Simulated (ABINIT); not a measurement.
# Vibrational spectrum of crystalline Na

Na (space group Im3̄m, No. 229); a = 4.178 Å. Frequencies computed with PBEsol in ABINIT by linear response on a 4 × 4 × 4 mesh of wavevectors (a plane-wave cutoff of 1034 eV and 12 × 12 × 12 k-points), at the computed lattice constants. The density of states beside it is slightly smoothed.

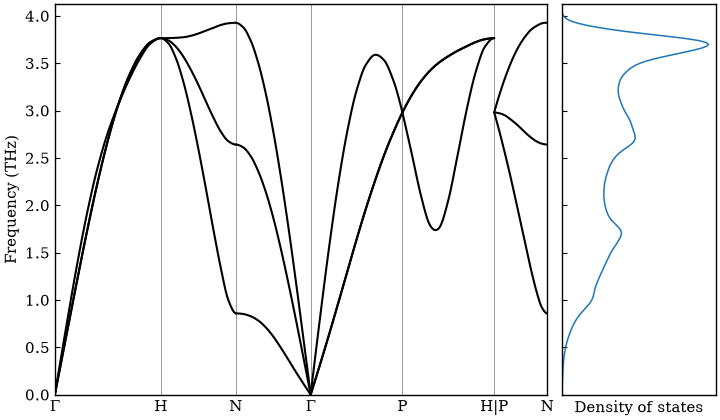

One atom in the primitive cell leaves just the three acoustic branches. Half of the modes lie below 2.73 THz, and the density of states is highest near 3.69 THz. The slopes of the acoustic branches next to Γ give speeds of sound towards H of 2.4 km/s for the two transverse waves and 2.8 km/s for the longitudinal one. With these modes the heat capacity at 300 K is 98 % of the Dulong–Petit value.

Measured cost of this study's runs, whether or not they are used above (ABINIT, PBEsol, Na, 1 atom, k-mesh 12×12×12, cutoff 38 Ha), on shared hosts:

| run | q-mesh | hardware | wall time |
| --- | --- | --- | --- |
| single point | – | 8 MPI ranks of Arm Neoverse V2 | 7.4 s |
| phonons by linear response | 4×4×4 | 8 MPI ranks of Arm Neoverse V2 | 18 min |
| phonon dispersion | 4×4×4 | 1 thread of Arm Neoverse V2 | 0.57 s |

Each time is that of one step. Some steps read the files of earlier runs, which need not all be listed here.
